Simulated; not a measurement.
**Dielectric function and optical constants of HfO2**

Wanted: where HfO2 starts to absorb, how strongly, and its refractive index.

Program: an electronic-structure code. Level of theory: DFT, PBE, plane-wave PAW, default files, scalar-relativistic, independent-particle optical response without local fields. Results are calculated unless marked as measured.

## 1. The starting structure

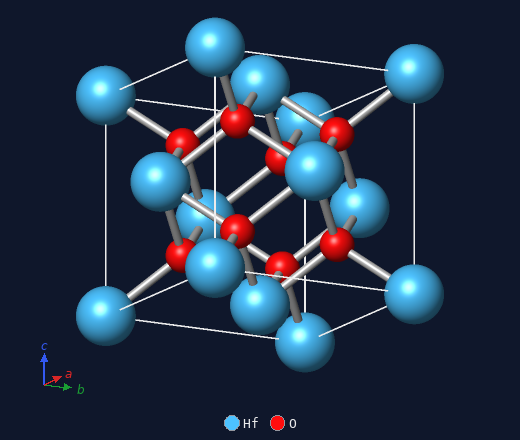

The cell as given, from a free direction (hafnium blue, oxygen red). This picture shows the conventional cell, with its axes. Some periodic images of atoms are drawn too.

## 2. Ground state and bands

First the ground state: is it a metal or has it a gap?

This step: DFT, PBE, plane-wave PAW, default files, scalar-relativistic, ground state.

Contents of input.yaml:

```yaml
crystal:
  lattice:
    - [0.0, 2.5575, 2.5575]
    - [2.5575, 0.0, 2.5575]
    - [2.5575, 2.5575, 0.0]
  atoms:
    - { symbol: Hf, position: [0.0, 0.0, 0.0] }
    - { symbol: O, position: [0.75, 0.75, 0.75] }
    - { symbol: O, position: [0.25, 0.25, 0.25] }
kpoints:
  mp_grid: { grid: [8, 8, 8] }
  band_path:
    path:
      - [[0.0, 0.0, 0.0], [0.5, 0.0, 0.5], [0.5, 0.25, 0.75], [0.375, 0.375, 0.75], [0.0, 0.0, 0.0], [0.5, 0.5, 0.5], [0.625, 0.25, 0.625], [0.5, 0.25, 0.75], [0.5, 0.5, 0.5], [0.375, 0.375, 0.75]]
      - [[0.625, 0.25, 0.625], [0.5, 0.0, 0.5]]
    npoints: 5
scf:
  occupations: { method: fermi_dirac, width: 0.05 }
  n_extra_bands: 7
hamiltonian:
  xc: pbe
  pseudopotentials: { kind: paw }
output:
  forces: true
  stress: true
  populations: true
  write_bands: true
```

On the command line:

```sh
dft run input.yaml --threads 4 --pin off --max-ram 8192MiB --backend cpu --events-out ev --progress --plain --runs-dir out
```

Numbers of over 12 decimals in the logs are rounded to 6 here.

Output:

```text
scf.n_extra_bands = 7 over 19 filled bands (N_el = 38.0): the run solves 26 bands
Engine: dft, aarch64-unknown-linux-gnu
Pseudopotentials: kind: paw
Pseudopotential: Hf, paw, valence charge 26, recommended cutoff 420 eV (normal), Hf.paw
Pseudopotential: O, paw, valence charge 6, recommended cutoff 420 eV (normal), O.paw
Functional definition: PBE
  parameter kappa = 0.804
  parameter beta = 0.066725
  exchange = pbe_x(kappa = kappa, mu = beta*pi^2/3)
  correlation = pbe_c(beta = beta)
Crystal: 3 atoms, lattice volume = 33.456 Å³
Basis set: ecut = 420 eV, 645 PW (Γ), exchange–correlation on 50×50×50 points (8 copies of the dense FFT grid, shifted against one another)
Bands: 26, of which v1, the nominal top of the filled ones, is band 19 counted from 1 (18 counted from 0)
Symmetry: 48 space group operations
Space group: Fm-3m (ITA 225), of the structure as read, at distance tolerance 3.2e-5 Å
k-points: 29 of 512
Non-local potential: Hf, projectors of the file, l = 0: 3, l = 1: 2, l = 2: 2, l = 3: 3
Non-local potential: O, projectors of the file, l = 0: 2, l = 1: 2, l = 2: 1
PAW form: soft (Blöchl's): semilocal exchange-correlation on the pseudo side does not see the compensation charge
PAW one-centre angular grid: Hf, 590 points (default); XC on 64 Gauss nodes
PAW one-centre angular grid: O, 110 points (default); XC on 64 Gauss nodes
Initial density: superposition of atomic densities (neutral atoms: chi_scale 0, normalization atom), corrected by the library's trained network
Initial wavefunctions: pseudopotential atomic-orbital guess
Functional: x = pbe(κ = 0.804, μ = 0.219515), c = pbe(β = 0.066725)
SCF iter   1: F=—  HF=-16861.406373 eV  |F-HF|=—  |Δ(HF+E_count)|=         —  Δρ=2.39e-3  dr2=1.38e-3  ethr=1.77e-3  ⟨swp⟩=4.9  Hψ=2756  notcnv=0  defer=9
preconditioner: auto → none  [insulator: Δε(μ)=3.739 eV  Ē_g=20.157 eV  σ=0.050 eV  W_gap=1.00  n_scr=14 (ndim 8)  ℏωp=38.5 eV  f_vac=0.066  D(μ)=0.00/eV (n_scr^D=0)  ε∞_Penn≈4.7]
SCF iter   2: F=—  HF=-16861.407247 eV  |F-HF|=—  |Δ(HF+E_count)|=   8.74e-4  Δρ=1.80e-3  dr2=7.79e-4  ethr=3.64e-6  ⟨swp⟩=2.0  Hψ=1442  notcnv=0  defer=29
SCF iter   3: F=—  HF=-16861.407146 eV  |F-HF|=—  |Δ(HF+E_count)|=   1.01e-4  Δρ=6.70e-4  dr2=5.59e-5  ethr=2.05e-6  ⟨swp⟩=2.3  Hψ=1010  notcnv=0  defer=29
SCF iter   4: F=—  HF=-16861.407421 eV  |F-HF|=—  |Δ(HF+E_count)|=   2.75e-4  Δρ=1.07e-4  dr2=3.24e-6  ethr=1.47e-7  ⟨swp⟩=2.0  Hψ=1231  notcnv=0  defer=29
SCF iter   5: F=—  HF=-16861.407421 eV  |F-HF|=—  |Δ(HF+E_count)|=   2.98e-7  Δρ=4.78e-5  dr2=4.90e-7  ethr=8.52e-9  ⟨swp⟩=2.4  Hψ=1008  notcnv=0  defer=29
SCF iter   6: F=-16861.407420 eV  HF=-16861.407420 eV  |F-HF|=5.82e-8  |Δ(HF+E_count)|=   3.87e-8  Δρ=8.98e-6  dr2=1.53e-8  ethr=2.63e-10  ⟨swp⟩=8.6  Hψ=3374  notcnv=0
SCF 1 converged in 6 iterations: F = -16861.407420 eV  dr2 = 1.53e-8
  greatest PAW one-centre occupation: 0.999 electrons in one spin orbital (limit 2), on the Hf atom at site 0 (counted from 0), in its partial waves of l = 3
NSCF: frozen V_eff on 52 k-points
SCF converged after 6 iterations
Free energy (F): -16861.407420 eV
Harris-Foulkes:  -16861.407420 eV  (|F-HF|=5.82e-8)
Internal energy: -16861.407420 eV  (E = F + TS)
E sigma→0 (E₀):  -16861.407420 eV
Fermi energy:    17.393790 eV
--- Per-component energies (eV) ---
  E_band       = 31.843113
  E_kinetic    = 769.827526
  E_local      = -5811.763970  (includes V_loc(G=0)·N_el)
  E_nonlocal   = -1147.596975
  E_hartree    = 2659.729611
  E_xc         = -447.325734
  E_vxc        = -454.251643  (∫ρ·V_xc dr)
  E_paw        = -7242.175675  (= ΣΔE_a)
  E_vpaw       = 1356.174310  (= ΣTr[D̂ρ^β])
  E_aug_tail   = 0.004955  (compensation charges beyond the density's cutoff)
  E_ewald      = -5642.107159
  E_smearing   = -0.000000  (= −TS)
  E_closure    = -0.000000  (closes the sum)
  Σ components = -16861.407420   (vs F -16861.407420, Δ=0.00e0)
--- Forces (eV/Å), atoms counted from 1 ---
  atom   1  Hf    -0.00000000     0.00000000     0.00000000
  atom   2  O     -0.00000000    -0.00000000     0.00000000
  atom   3  O     -0.00000000    -0.00000000    -0.00000000
  max |Σ_I F_I| component: 2.31e-18 eV/Å
--- Stress (GPa, compression-positive) ---
       -2.461296       0.000000       0.000000
        0.000000      -2.461296       0.000000
       -0.000000      -0.000000      -2.461296
  P = ⅓ Tr σ = -2.4613 GPa (-24.613 kbar)
--- Band table (eV; the first three rows and the last of 29) ---
  k-point 0: bands = [... 15 lower, 10.2960, 14.9189, 14.9189, 14.9189, 19.3477, 19.3477, 21.1024, 25.6338, ... 3 higher]
  k-point 1: bands = [... 15 lower, 10.7044, 14.4601, 14.6440, 14.6440, 19.6196, 19.6196, 21.7147, 24.9729, ... 3 higher]
  k-point 2: bands = [... 15 lower, 11.6508, 13.5537, 14.1357, 14.1357, 20.0281, 20.0281, 22.3825, 24.4685, ... 3 higher]
  k-point 28: bands = [... 15 lower, 12.9923, 12.9923, 14.1269, 15.3236, 20.2409, 20.5642, 22.3828, 22.3828, ... 3 higher]
--- Löwdin populations: 3 sites ---
  site symbol       q [e]
     0     Hf     24.5153
     1      O      6.6939
     2      O      6.6939
  spilling = 0.002550 (of n_electrons = 38.000000)
```

Elapsed: 1.2 s, on 4 threads of Arm Neoverse V2, shared host; peak memory 0.32 GiB; 2.7 s of CPU time.

The column dr2 measures how far the density is from self-consistency, as an energy; F and HF (Harris–Foulkes) agree once it is small.

Read-outs, printed or worked out from the files:

- free energy: -16861.4074 eV
- Fermi energy: 17.39 eV
- gap by band count: 3.720 eV
- electrons: 38
- symmetry operations: 48
- pressure: -2.461 GPa
- gap on the k-mesh: 3.720 eV
- volume: 33.46 Å³
- gap on the path: 3.720 eV
- least direct gap on the path: 3.720 eV

There is a gap, 3.72 eV on the path, so no carriers' term is needed. The cell is left with a pressure of -2.5 GPa, as it stands unrelaxed at this level.

The electronic bands at the labelled points (eV, zero at the Fermi level; v1 is the highest filled band, c1 the lowest empty one):

```csv
point,v4,v3,v2,v1,c1,c2,c3,c4
Γ,-7.10,-2.48,-2.48,-2.48,1.95,1.95,3.71,8.24
X,-5.28,-3.40,-3.40,-1.87,1.85,3.51,4.54,6.07
W,-4.40,-4.40,-3.27,-2.07,2.85,3.17,4.99,4.99
K,-5.16,-4.08,-3.20,-2.20,2.37,3.43,4.83,5.45
Γ,-7.10,-2.48,-2.48,-2.48,1.95,1.95,3.71,8.24
L,-4.92,-4.54,-3.68,-3.68,2.65,2.65,4.88,7.06
U,-5.16,-4.08,-3.20,-2.20,2.37,3.43,4.83,5.45
W,-4.40,-4.40,-3.27,-2.07,2.85,3.17,4.99,4.99
L,-4.92,-4.54,-3.68,-3.68,2.65,2.65,4.88,7.06
K,-5.16,-4.08,-3.20,-2.20,2.37,3.43,4.83,5.45
jump to U,-5.16,-4.08,-3.20,-2.20,2.37,3.43,4.83,5.45
X,-5.28,-3.40,-3.40,-1.87,1.85,3.51,4.54,6.07
```

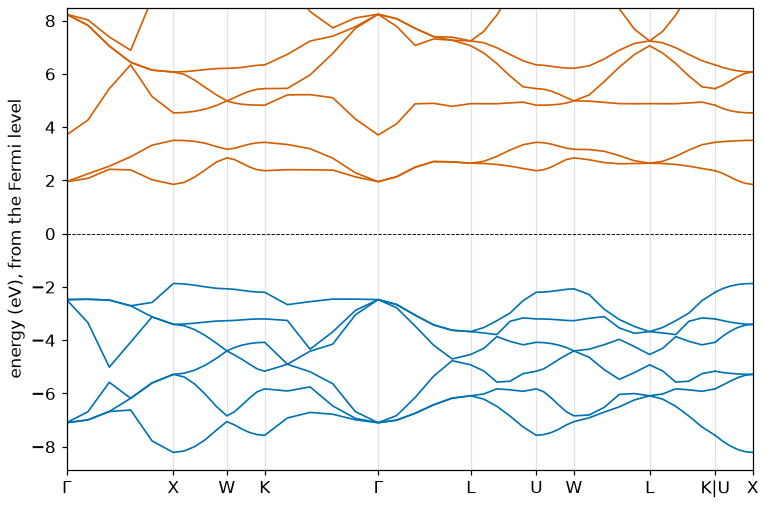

Electronic bands along the path; lines of filled and empty bands in two colours.

## 3. Spectrum

With the density converged, the vertical transitions are summed over the zone.

This step: DFT, PBE, plane-wave PAW, default files, scalar-relativistic, independent-particle optical response without local fields.

input.yaml, the sections that differ from step 2:

```yaml
kpoints:
  mp_grid: { grid: [8, 8, 8] }
scf:
  occupations: { method: fixed }
output:
  optics:
    e_range: [0, 14]
    de: 0.05
    sigma: 0.1
    nscf_kmesh: { grid: [8, 8, 8] }
    bands: { spectra_wanted_up_to: 14 }
# crystal, hamiltonian: as in step 2
```

Output:

```text
[...]
Crystal: 3 atoms, lattice volume = 33.456 Å³
Basis set: ecut = 420 eV, 645 PW (Γ)
Bands: 23, of which v1, the nominal top of the filled ones, is band 19 counted from 1 (18 counted from 0)
Symmetry: 48 space group operations
[...]
k-points: 29 of 512
[...]
SCF iter   1: F=—  HF=-16861.406324 eV  |F-HF|=—  |Δ(HF+E_count)|=         —  Δρ=2.41e-3  dr2=1.41e-3  ethr=1.77e-3  ⟨swp⟩=4.0  Hψ=2166  notcnv=0  defer=58
[...]
SCF iter   9: F=-16861.407318 eV  HF=-16861.407318 eV  |F-HF|=3.64e-12  |Δ(HF+E_count)|=  6.18e-11  Δρ=1.91e-7  dr2=8.81e-12  ethr=1.00e-12  ⟨swp⟩=3.4  Hψ=2750  notcnv=0
SCF 1 converged in 9 iterations: F = -16861.407318 eV  dr2 = 8.81e-12
[...]
NSCF: frozen V_eff on 29 k-points
output.optics: what the bands over the 33 summed would add to eps1, eps2 and the energy-loss function is held between a lower and an upper bound (8 Lanczos steps). eps1, eps2 and their loss function (loss_summed_bands) are given on every row as the summed bands alone make them. Along an axis, on a row where the two bounds hold the loss function to about 1 % of the greater of itself and 0.5 % of |1/eps|, its cell (loss_completed) is given, with the completed eps1 and eps2 that it is formed of (a cell that is left empty reads nan in the table and null in the record). The two bounds hold it so along every axis on all 281 rows up to 14.000 eV. [rest of the remark cut]
SCF converged after 9 iterations
Free energy (F): -16861.407318 eV
[...]
Internal energy: -16861.407318 eV  (E = F + TS)
E sigma→0 (E₀):  -16861.407318 eV
Fermi energy:    15.524900 eV
[...]
--- Band table (eV; the first three rows and the last of 29) ---
  k-point 0: bands = [... 15 lower, 10.2960, 14.9190, 14.9190, 14.9190, 19.3479, 19.3479, 21.1024, 25.6339]
  k-point 1: bands = [... 15 lower, 10.7044, 14.4602, 14.6441, 14.6441, 19.6197, 19.6197, 21.7148, 24.9729]
  k-point 2: bands = [... 15 lower, 11.6508, 13.5537, 14.1358, 14.1358, 20.0282, 20.0282, 22.3826, 24.4686]
  k-point 28: bands = [... 15 lower, 12.9923, 12.9923, 14.1269, 15.3237, 20.2411, 20.5643, 22.3828, 22.3828]
```

The job ended after 5.5 s (4 threads; peak memory 0.67 GiB; 19 s of CPU time).

This step gave:

| Quantity | Value |
| --- | --- |
| electronic dielectric constant ε∞, mean over x, y and z (by symmetry where fewer were run) | 5.493 |
| absorption onset, first axis (α over 10⁴ cm⁻¹, or the direct gap if that lies higher) | 4.352 eV |
| main peak of Im epsilon, first axis | 9.102 eV |
| least direct gap on the mesh | 3.720 eV |
| bands summed | 33 |
| spectra valid up to | 23.73 eV |
| program's estimate of the k-sum error in Im epsilon | 0.11 % |
| electrons in the f-sum | 17.55 |

Im ε, any direction against photon energy; read off at these points:

```csv
photon energy (eV),"Im ε, any direction"
3.50,0
4.00,0.00350
4.50,1.13
5.00,3.98
5.15,4.76
5.50,3.31
6.00,3.51
6.50,5.66
7.00,5.94
7.50,8.55
7.85,10.1
8.00,9.16
8.50,10.2
8.60,10.5
9.00,10.2
9.10,11.6
9.50,6.67
10.00,4.45
10.50,3.81
11.00,3.5
11.40,4.61
11.50,4.38
12.00,2.49
12.50,1.54
13.00,1.07
13.50,1.27
14.00,1.30
```

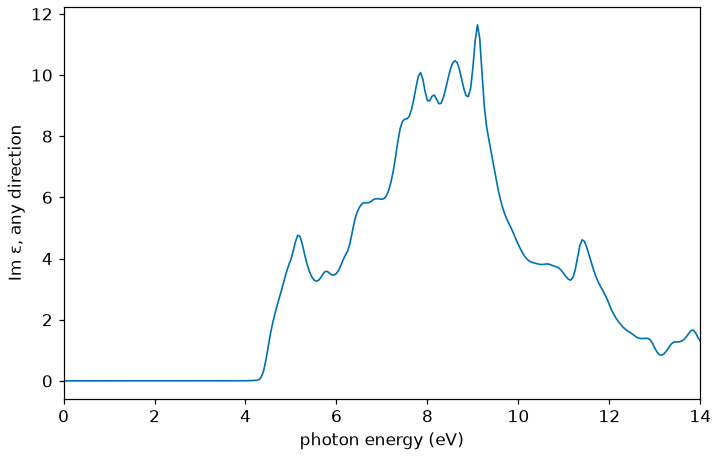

Im ε, any direction against photon energy.

Table of Re ε, any direction by photon energy:

```csv
photon energy (eV),"Re ε, any direction"
0,5.49
1,5.56
2,5.80
3,6.30
4,7.53
5,8.90
6,7.85
7,7.35
8,4.16
9,1.43
10,-2.05
11,-0.931
12,-1.98
13,-0.759
14,0.0557
```

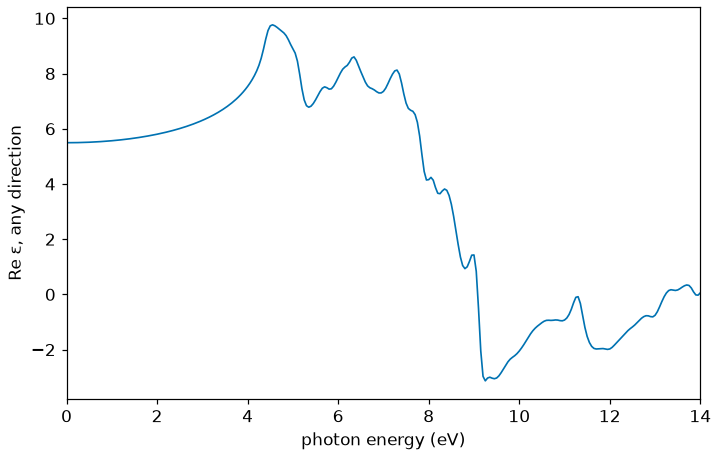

Re ε, any direction, plotted against photon energy.

Values under 1 per cm are given as 1. Table of absorption coefficient, any direction by photon energy:

```csv
photon energy (eV),"absorption coefficient, any direction (1/cm)"
0.00,1
1.00,1
2.00,1
3.00,1
4.00,258
5.00,3.3e5
6.00,3.7e5
7.00,7.3e5
8.00,1.4e6
9.00,1.9e6
10.00,1.9e6
11.00,1.7e6
12.00,2.0e6
13.00,1.3e6
14.00,1.1e6
```

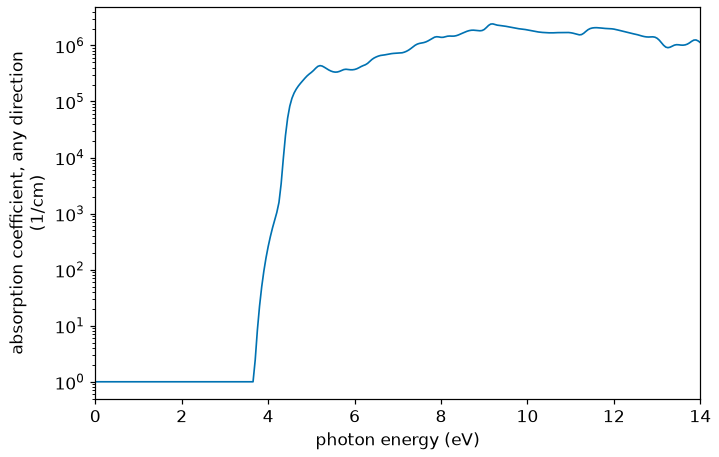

Absorption coefficient, any direction against photon energy.

Refractive index n and extinction k against photon energy:

```csv
photon energy (eV),n,k
0,2.34,0
1,2.36,0
2,2.41,0
3,2.51,0
4,2.74,6.4e-4
5,3.05,0.652
6,2.87,0.612
7,2.90,1.02
8,2.67,1.72
9,2.43,2.11
10,1.19,1.86
11,1.16,1.51
12,0.775,1.61
13,0.526,1.02
14,0.825,0.791
```

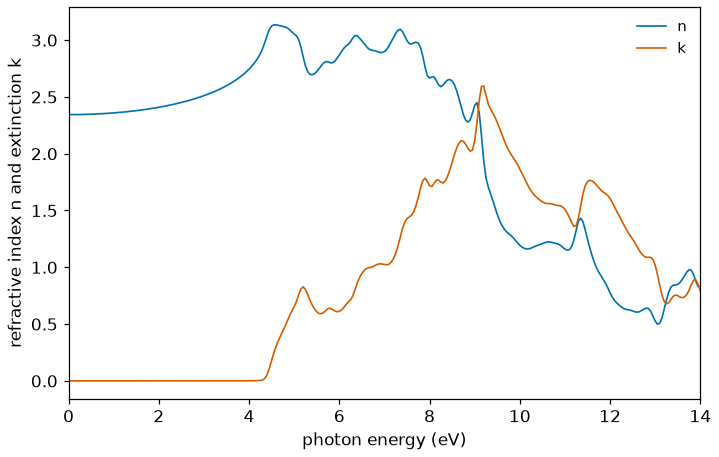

Refractive index n and extinction k, plotted against photon energy.

The reflectivity at normal incidence, any direction has structure finer than the step of the table below, so its rows give means over 1 eV, whole bins alone (the curve runs from 0 to 14 eV). Peaks (eV: height): 9.2: 49.5, 12.1: 46.2, 13.9: 18.7.

The reflectivity at normal incidence, any direction by photon energy; means over each step:

```csv
photon energy (eV),"reflectivity at normal incidence, any direction (%)"
1,16.4
2,17.1
3,18.6
4,22.2
5,26.4
6,25.8
7,29.9
8,35.3
9,43.3
10,41.5
11,32.5
12,43.6
13,29.0
```

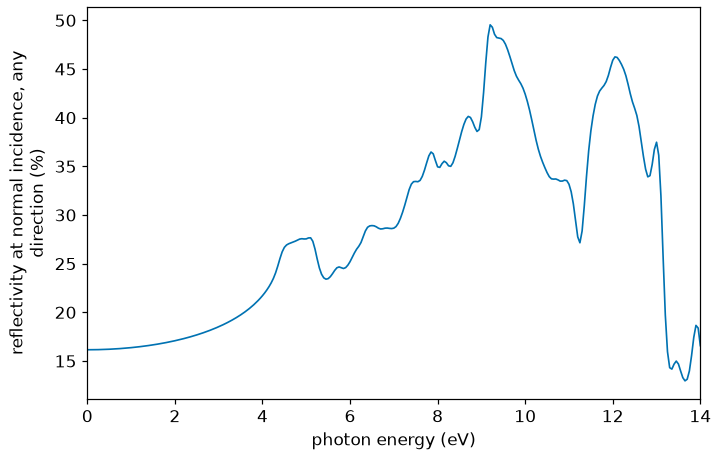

Reflectivity at normal incidence, any direction, plotted against photon energy.

At chosen wavelengths:

```csv
wavelength (nm),n,k,R (%),1/α
1550,2.35,0.000,16.3,over 1 mm
1064,2.36,0.000,16.4,over 1 mm
800,2.38,0.000,16.7,over 1 mm
633,2.41,0.000,17.0,over 1 mm
532,2.43,0.000,17.5,over 1 mm
365,2.58,0.000,19.4,over 1 mm
308,2.76,0.001,21.8,31 µm
```

A film 1 µm thick would pass 70 % of daylight and look colourless, dimmed by reflection in transmission (x = 0.314, y = 0.331).

The f-sum over the summed bands holds 17.6 of the cell's 38 electrons outside the frozen cores, 26 of which lie in bands more than 12 eV below the Fermi level, whose transitions come at higher energies. Up to 14 eV the strength has a mean oscillator energy of 8.3 eV, and these transitions give 81 % of ε∞ − 1 along x; the rest comes from higher ones.

## 4. Results

```json
{
  "gap on the path": "3.72 eV",
  "least direct gap on the path": "3.72 eV",
  "electronic dielectric constant ε∞, mean over x, y and z (by symmetry where fewer were run) (independent particles)": "5.49",
  "absorption onset, first axis (α over 10⁴ cm⁻¹, or the direct gap if that lies higher)": "4.35 eV",
  "main peak of Im epsilon, first axis": "9.10 eV"
}
```

In words: At this level (PBE, independent particles) HfO2 has ε∞ = 5.49 and n = 2.35 at 1550 nm; absorption sets in near 4.4 eV, and Im ε peaks at 9.1 eV. The gap on the path is direct, 3.72 eV. The absorption coefficient passes 10⁴ cm⁻¹ only at 4.35 eV, 0.63 eV above the least direct gap: the lowest transitions are weak or forbidden for this polarisation, or few states take part. Distinct maxima of Im ε, read by a parabola through the highest points, lie at 5.17 eV (4.8), 7.84 eV (10), 8.61 eV (10) and 9.10 eV (12). The f-sum over the summed bands holds 17.6 of the cell's 38 electrons outside the frozen cores, 26 of which lie in bands more than 12 eV below the Fermi level, whose transitions come at higher energies. Up to 14 eV the strength has a mean oscillator energy of 8.3 eV, and these transitions give 81 % of ε∞ − 1 along x; the rest comes from higher ones. A film 1 µm thick would pass 70 % of daylight and look colourless, dimmed by reflection in transmission (x = 0.314, y = 0.331). Excitons and phonon-assisted transitions are missing, and so are local fields; PBE gaps are as a rule too small, which pulls the onset down and ε∞ up. In the base run ε includes the program's bounded estimate of what the bands above those summed add. Spin-orbit coupling is left out although heavy atoms are present.

[Logs are printed without paths, hosts, clocks, repeated set-up lines and the standing remarks that a program may print on its own settings, such as how far it seeks lower states.]

[Hosts, paths, dates, database ids (printed as entryN), source tags and the programs' standing remarks are cut or masked in the printed files.]
